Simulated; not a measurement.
# W 5d states at the surface of W

A free-standing slab of W with (100) faces, 10 atomic layers thick. A PBE calculation by the program (a plane-wave cutoff of 420 eV and 12 × 12 × 1 k-points). Curves are smoothed (Gaussian, σ = 0.15 eV).

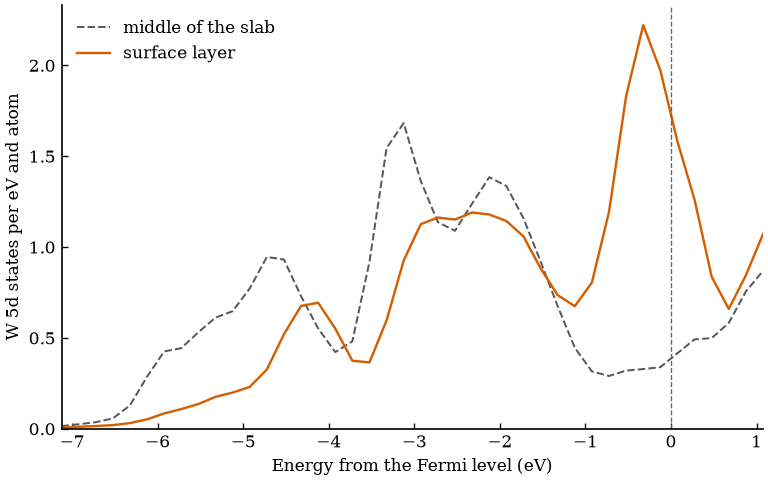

In the range drawn the filled W 5d states of a surface atom lie at −2.04 eV on average, those of an atom in the middle of the slab at −3.13 eV. At the Fermi level the surface atom has 1.7 W 5d states per eV, the inner one 0.39. The slab keeps the crystal's own surface cell. The real face rebuilds itself, which changes the states at the Fermi level.

Spin–orbit coupling is left out; with W it would split and shift some states. So thin a slab has no true bulk in its middle.

Cost of the run (SCF, states at listed k-points and DOS, PBE, W, 10 atoms, k-mesh 12×12×1, cutoff 420 eV): 33 s of wall time on 4 threads of Arm Neoverse V1, shared host.
